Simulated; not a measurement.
# Zone-centre vibrations of MgI₂

MgI₂, trigonal, space group P3̄m1 (No. 164), with a = 4.140 Å and c = 6.880 Å. Zone-centre modes computed with LDA by linear response (a plane-wave cutoff of 420 eV and 6 × 6 × 4 k-points). Each line is drawn with a width of 6 cm⁻¹, chosen for the plot; the lines are those of transverse modes, and the longitudinal ones of polar modes lie higher.

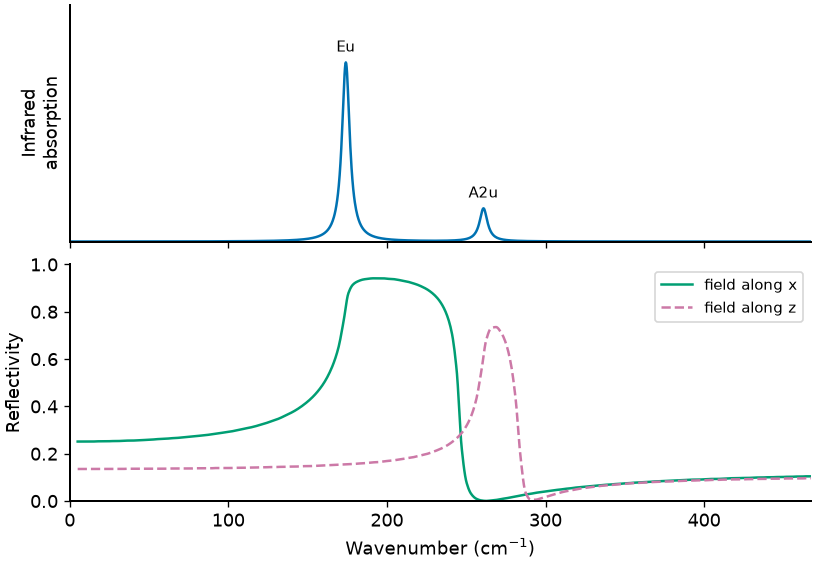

The primitive cell has three atoms, so there are 6 optical modes at the zone centre; they fall on four frequencies. In the infrared spectrum the Eu mode at 174.1 cm⁻¹ stands out. With the field along x more than 80 % of the light is reflected from about 175 to 235 cm⁻¹: the reststrahlen band. The reflectivity treats each mode as an oscillator whose damping is assumed to be 2 % of its frequency.

Run time: 39 s on 2 threads of AMD EPYC 9R45 (Zen 5), shared host (DFPT phonons, LDA, MgI2, 3 atoms, k-mesh 6×6×4, cutoff 420 eV).
